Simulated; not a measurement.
Single-point calculation, with input and output: GaN

- system: GaN (P1, 8 atoms in the cell)
- method: DFT r2SCAN, scalar-relativistic, plane waves, PAW, no spin polarisation

The structure derives from an entry of the Crystallography Open Database. It belongs to a series of runs on one base structure; here: a zone-boundary wave of random shape, sigma 0.4 A.

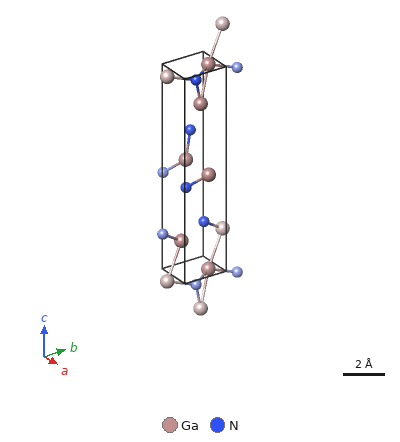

Fig. 1: The input geometry (ball-and-stick view of the cell of the calculation, seen slightly off an axis; neighbours outside the cell are drawn fainter). An atom can appear more than once, as a periodic image.

Input file
```yaml
crystal:
  lattice:
    - [3.1830984324, 0.0, 0.0]
    - [-1.5915492162, 2.7566441052, 0.0]
    - [0.0, 0.0, 10.3671924713]
  atoms:
    - { symbol: Ga, position: [0.0747542592, 0.5371637754, 0.5053844937] }
    - { symbol: Ga, position: [0.5919124075, 0.7961695579, 0.9937256107] }
    - { symbol: Ga, position: [0.5734153802, 0.1512484555, 0.1687500422] }
    - { symbol: Ga, position: [0.7599179531, 0.5154182112, 0.8303600622] }
    - { symbol: "N", position: [0.5391617435, 0.7180748534, 0.2258737955] }
    - { symbol: "N", position: [0.1275049231, 0.6152584799, 0.6500161001] }
    - { symbol: "N", position: [0.5525826107, 0.2743940566, 0.4202625292] }
    - { symbol: "N", position: [0.7807507227, 0.39227261, 0.9556273664] }
basis:
  ecutwfc: 500
kpoints:
  mp_grid: { grid: [12, 12, 2] }
hamiltonian:
  xc: r2scan
scf:
  occupations: { method: gaussian, width: 0.05 }
output:
  forces: true
  stress: true
  eigenvalues: true
```

Run on 1 thread of Intel Xeon (Granite Rapids), 192 GiB of memory available, shared host.

Run as:
```bash
dft run input.yaml --threads 1 --pin off --max-ram 2560MiB --backend cpu --events-out ev --progress --plain --runs-dir out
```

What the program printed
```
Engine: dft, x86_64-unknown-linux-gnu
Pseudopotentials: kind: paw
Pseudopotential: Ga, paw, valence charge 13, recommended cutoff 500 eV (meta_gga), Ga.paw
Pseudopotential: N, paw, valence charge 5, recommended cutoff 500 eV (meta_gga), N.paw
Functional definition: r2SCAN
  parameter k0 = 0.174
  parameter k1 = 0.065
  parameter a1 = 4.9479
  exchange = r2scan_x(k0 = k0, k1 = k1, a1 = a1)
  correlation = r2scan_c
Crystal: 8 atoms, lattice volume = 90.969 Å³
Basis set: ecut = 500 eV, 2311 PW (Γ), exchange–correlation on 96×96×320 points (64 copies of the dense FFT grid, shifted against one another)
Bands: 44, of which v1, the nominal top of the filled ones, is band 36 counted from 1 (35 counted from 0)
Symmetry: 1 space group operations
Space group: P1 (ITA 1), of the structure as read, at distance tolerance 4.5e-5 Å
k-points: 148 of 288 (time reversal used)
Non-local potential: Ga, projectors of the file, l = 0: 2, l = 1: 2, l = 2: 3, l = 3: 1
Non-local potential: N, projectors of the file, l = 0: 2, l = 1: 2, l = 2: 1
PAW form: soft (Blöchl's): semilocal exchange-correlation on the pseudo side does not see the compensation charge
PAW frozen core: Ga, regenerated for the run's functional (the file was generated under x = pbe(κ = 0.804, μ = 0.2195149727645171), c = pbe(β = 0.06672455060314922))
PAW frozen core: N, regenerated for the run's functional (the file was generated under x = pbe(κ = 0.804, μ = 0.2195149727645171), c = pbe(β = 0.06672455060314922))
PAW one-centre angular grid: Ga, 590 points (default); XC on 160 Gauss nodes
PAW one-centre angular grid: N, 302 points (default); XC on 160 Gauss nodes
Initial density: superposition of atomic densities (neutral atoms: chi_scale 0, normalization atom), corrected by the library's trained network
Initial wavefunctions: pseudopotential atomic-orbital guess
Functional: x = r2scan, c = r2scan; τ floored in thin density (d = 2e-4 eV/Å³)
SCF iter   1: F=—  HF=-16678.481786 eV  |F-HF|=—  |Δ(HF+E_count)|=         —  Δρ=2.31e-2  dr2=1.18e0  dr2_τ=7.14e-1  ethr=1.77e-3  ⟨swp⟩=6.2  Hψ=28260  notcnv=0  defer=87
preconditioner: auto → Kerker (q_TF=auto, 2.624 Å⁻¹)  [metal: Δε(μ)=0.005 eV  Ē_g=16.762 eV  σ=0.050 eV  W_gap=0.06  n_scr=38 (ndim 8)  ℏωp=33.0 eV  f_vac=0.005  D(μ)=4.29/eV (n_scr^D=50)]
SCF iter   2: F=—  HF=-16678.574862 eV  |F-HF|=—  |Δ(HF+E_count)|=   9.31e-2  Δρ=1.55e-2  dr2=2.57e-1  dr2_τ=3.83e-2  ethr=1.64e-3  ⟨swp⟩=2.0  Hψ=8511  notcnv=0  defer=320
SCF iter   3: F=—  HF=-16678.566047 eV  |F-HF|=—  |Δ(HF+E_count)|=   8.81e-3  Δρ=9.94e-3  dr2=2.58e-1  dr2_τ=1.42e-2  ethr=3.57e-4  ⟨swp⟩=2.0  Hψ=7755  notcnv=0  defer=320
SCF iter   4: F=—  HF=-16678.555630 eV  |F-HF|=—  |Δ(HF+E_count)|=   1.04e-2  Δρ=3.14e-3  dr2=2.57e-2  dr2_τ=1.25e-3  ethr=3.57e-4  ⟨swp⟩=2.0  Hψ=7024  notcnv=0  defer=320
SCF iter   5: F=—  HF=-16678.554720 eV  |F-HF|=—  |Δ(HF+E_count)|=   9.10e-4  Δρ=1.89e-3  dr2=8.86e-3  dr2_τ=2.22e-4  ethr=3.58e-5  ⟨swp⟩=1.0  Hψ=6213  notcnv=0  defer=319
SCF iter   6: F=—  HF=-16678.554766 eV  |F-HF|=—  |Δ(HF+E_count)|=   4.60e-5  Δρ=1.28e-3  dr2=8.06e-3  dr2_τ=1.97e-4  ethr=1.23e-5  ⟨swp⟩=2.5  Hψ=9440  notcnv=0  defer=319
SCF iter   7: F=—  HF=-16678.554377 eV  |F-HF|=—  |Δ(HF+E_count)|=   3.89e-4  Δρ=5.19e-4  dr2=9.29e-4  dr2_τ=2.75e-5  ethr=1.12e-5  ⟨swp⟩=1.0  Hψ=6240  notcnv=0  defer=319
SCF iter   8: F=—  HF=-16678.554338 eV  |F-HF|=—  |Δ(HF+E_count)|=   3.90e-5  Δρ=2.68e-4  dr2=2.79e-4  dr2_τ=7.73e-6  ethr=1.29e-6  ⟨swp⟩=1.0  Hψ=6352  notcnv=0  defer=319
SCF iter   9: F=—  HF=-16678.554334 eV  |F-HF|=—  |Δ(HF+E_count)|=   3.84e-6  Δρ=1.77e-4  dr2=1.22e-4  dr2_τ=3.29e-6  ethr=3.88e-7  ⟨swp⟩=1.0  Hψ=6188  notcnv=0  defer=319
SCF iter  10: F=—  HF=-16678.554333 eV  |F-HF|=—  |Δ(HF+E_count)|=   5.59e-7  Δρ=7.10e-5  dr2=2.08e-5  dr2_τ=4.18e-7  ethr=1.70e-7  ⟨swp⟩=1.0  Hψ=6199  notcnv=0  defer=319
SCF iter  11: F=—  HF=-16678.554333 eV  |F-HF|=—  |Δ(HF+E_count)|=   5.17e-7  Δρ=3.75e-5  dr2=6.67e-6  dr2_τ=1.38e-7  ethr=2.89e-8  ⟨swp⟩=2.0  Hψ=11528  notcnv=0  defer=319
SCF iter  12: F=—  HF=-16678.554333 eV  |F-HF|=—  |Δ(HF+E_count)|=   3.05e-7  Δρ=3.79e-5  dr2=4.85e-6  dr2_τ=1.93e-7  ethr=9.27e-9  ⟨swp⟩=1.0  Hψ=6188  notcnv=0  defer=319
SCF iter  13: F=—  HF=-16678.554333 eV  |F-HF|=—  |Δ(HF+E_count)|=   1.08e-7  Δρ=2.92e-5  dr2=2.16e-6  dr2_τ=1.29e-7  ethr=6.73e-9  ⟨swp⟩=1.8  Hψ=6361  notcnv=0  defer=319
SCF iter  14: F=—  HF=-16678.554333 eV  |F-HF|=—  |Δ(HF+E_count)|=   8.39e-8  Δρ=7.99e-6  dr2=2.71e-7  dr2_τ=5.34e-9  ethr=3.00e-9  ⟨swp⟩=1.0  Hψ=6199  notcnv=0  defer=319
SCF iter  15: F=-16678.554333 eV  HF=-16678.554333 eV  |F-HF|=1.18e-8  |Δ(HF+E_count)|=  5.17e-10  Δρ=4.32e-6  dr2=2.24e-8  dr2_τ=2.97e-9  ethr=1.39e-10  ⟨swp⟩=10.0  Hψ=27862  notcnv=0
SCF 1 converged in 15 iterations: F = -16678.554333 eV  dr2 = 2.24e-8
  greatest PAW one-centre occupation: 0.995 electrons in one spin orbital (limit 2), on the Ga atom at site 2 (counted from 0), in its partial waves of l = 2
```

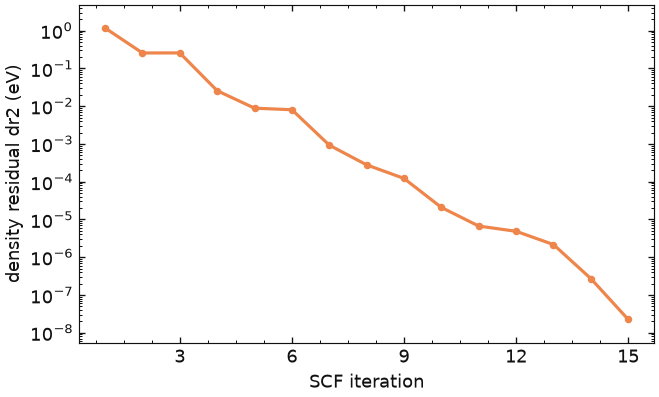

Fig. 2: Convergence of the self-consistent field: density residual dr2 against the SCF iteration. The residual falls almost steadily, with no more than small rises.

```
SCF converged after 15 iterations
Free energy (F): -16678.554333 eV
Harris-Foulkes:  -16678.554333 eV  (|F-HF|=1.18e-8)
Internal energy: -16678.548892 eV  (E = F + TS)
E sigma→0 (E₀):  -16678.551612 eV
Entropy (-TS):   -0.005441 eV (-0.680 meV/atom)
Fermi energy:    10.762227 eV
--- Per-component energies (eV) ---
  E_band       = -148.013494
  E_kinetic    = 1012.083636
  E_local      = -9489.579315  (includes V_loc(G=0)·N_el)
  E_nonlocal   = 1903.257609
  E_hartree    = 4371.224595
  E_xc         = -498.554791
  E_vxc        = -592.010809  (∫ρ·V_xc dr)
  E_paw        = -8521.549406  (= ΣΔE_a)
  E_vpaw       = -1757.877738  (= ΣTr[D̂ρ^β])
  E_aug_tail   = -0.000094  (compensation charges beyond the density's cutoff)
  E_vtau       = 33.662726  (kinetic-family band-sum trace: ∫τ·v_τ [+ j·A + Jᵃ·Aᵃ] dr)
  E_ewald      = -5452.700588
  E_core_change = -2.730538  (= ΣΔE_core)
  E_smearing   = -0.005441  (= −TS)
  E_closure    = 0.000000  (closes the sum)
  Σ components = -16678.554333   (vs F -16678.554333, Δ=0.00e0)
--- Forces (eV/Å), atoms counted from 1 ---
  atom   1  Ga     3.97304551     0.62605704   -12.15532762
  atom   2  Ga    -3.86468634    -1.39485100     3.57154228
  atom   3  Ga    -9.56175756    18.44228418    -0.01258022
  atom   4  Ga    -3.79525132     7.33538178   -41.90873560
  atom   5  N      8.73487918   -17.94602556     5.00968148
  atom   6  N     -0.21977005     1.49712322    17.34796378
  atom   7  N     -4.67492064    -2.21884636    -1.20117710
  atom   8  N      9.40843870    -6.34108550    29.34864445
  max |Σ_I F_I| component: 3.78e-5 eV/Å
--- Stress (GPa, compression-positive) ---
       35.842242     -29.952040      23.510626
      -29.952043      75.653889     -22.015814
       23.510623     -22.015814     137.493883
  P = ⅓ Tr σ = 82.9967 GPa (829.967 kbar)
--- Band table (eV; the first three rows and the last of 148) ---
  k-point 0: bands = ["-13.3635", "-9.7249", "-8.4075", "-7.9760", "-7.6668", "-7.3483", "-7.2798", "-6.8809", "-6.6810", "-6.6057", "-6.4512", "-6.4253", "-6.3279", "-6.2133", "-6.1350", "-5.8537", "-5.8383", "-5.4783", "-4.4290", "-3.5822", "-3.5368", "-3.4882", "-3.1827", "-1.8993", "-0.1785", "3.5681", "4.5034", "5.2729", "5.8454", "6.8747", "8.6628", "9.1872", "9.4004", "10.1207", "10.7100", "11.0964", "11.1486", "12.4793", "13.0432", "15.3413", "15.9276", "16.3060", "17.7862", "19.1534"]
  k-point 1: bands = ["-13.3635", "-9.7251", "-8.4073", "-7.9763", "-7.6675", "-7.3478", "-7.2804", "-6.8903", "-6.6897", "-6.5946", "-6.4434", "-6.4247", "-6.3142", "-6.2232", "-6.1361", "-5.8549", "-5.8398", "-5.4741", "-4.4190", "-3.5822", "-3.5365", "-3.4868", "-3.1441", "-2.0959", "0.0911", "3.5552", "3.9168", "5.3357", "6.6237", "6.9711", "8.1718", "8.6840", "9.5802", "10.5656", "10.7363", "11.1275", "11.1569", "12.1550", "13.2904", "15.2464", "16.0079", "16.1454", "17.7973", "19.3953"]
  k-point 2: bands = ["-13.3149", "-9.6632", "-8.4148", "-7.9514", "-7.6775", "-7.3387", "-7.2796", "-6.8857", "-6.6946", "-6.5722", "-6.4384", "-6.4163", "-6.3281", "-6.2090", "-6.1361", "-5.8579", "-5.8300", "-5.4536", "-4.4079", "-3.5875", "-3.5466", "-3.4804", "-3.1321", "-1.8627", "-0.0771", "3.1063", "4.5744", "5.1974", "5.8404", "6.5790", "8.5830", "9.2242", "9.3797", "10.0327", "10.6222", "10.8586", "11.0844", "12.7012", "13.0578", "15.2304", "15.8055", "16.4266", "17.5518", "18.7665"]
  k-point 147: bands = ["-12.6171", "-8.6968", "-8.1615", "-7.7570", "-7.7360", "-7.3602", "-7.2175", "-6.9668", "-6.7864", "-6.4697", "-6.3150", "-6.2760", "-6.2386", "-6.1585", "-6.0174", "-5.8778", "-5.2416", "-5.1637", "-4.4000", "-3.6658", "-3.5832", "-3.3787", "-1.9732", "-1.5082", "-1.0890", "1.4064", "3.2807", "3.9163", "4.9577", "5.7858", "6.8618", "7.7276", "8.2083", "9.1026", "9.4019", "10.2480", "10.6081", "11.1682", "12.8613", "13.7766", "14.2088", "16.2022", "16.9842", "17.2289"]
```

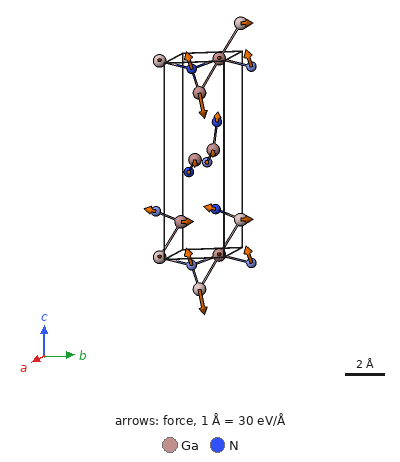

Fig. 3: Forces on the atoms as orange arrows (ball-and-stick view of the cell of the calculation, seen slightly off an axis; neighbours outside the cell are drawn fainter). The largest act on Ga4 (42.71 eV/Å); N8 (31.47 eV/Å); Ga3 (20.77 eV/Å); N5 (20.58 eV/Å), among others. Atoms are counted from 1 in the order of the input and aren't labelled in the picture. The geometry is not a stationary point of this energy.

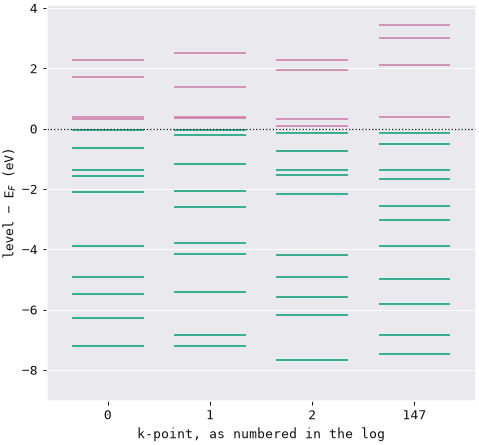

Fig. 4: Kohn–Sham levels near the Fermi level (dotted) at the few k-points that the log prints; levels within 0.02 eV of each other stand side by side. The system is metallic on the full mesh.

Results in brief

| quantity | value |
| --- | --- |
| outcome | converged |
| space group (tolerance 0.01 Å) | P1 (1) |
| electrons treated | 72 |
| free energy | −16678.5543 eV |
| Fermi energy | 10.762 eV |
| gap on the k-point mesh | none (metallic) |
| pressure | 83.00 GPa |
| largest force (length of the vector) | 42.715 eV/Å |
| wall time | 75 s |
| peak memory | 0.87 GiB |
